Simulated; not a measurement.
# La seen along its three axes

La, hexagonal, space group P6₃/mmc (No. 194), a = 3.776 Å and c = 12.064 Å. Cell and atoms were relaxed with r²SCAN.

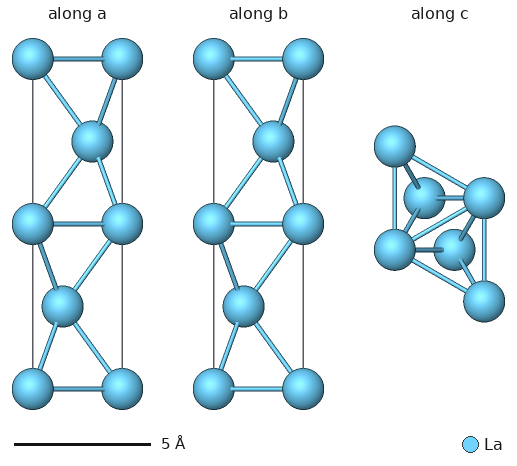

Down c the outline of the cell is a rhombus with angles of 60° and 120°, 3.78 Å on a side. The other two views show the cell's height c = 12.06 Å.

Atoms that lie behind one another merge in such a view: the 14 balls drawn show at 8 places down a, 8 places down b and 6 places down c.

The run (cell relaxation, r2SCAN, La, 4 atoms, k-mesh 12×12×4, cutoff 520 eV) took 32 s on 4 threads of Arm Neoverse V2, shared host.
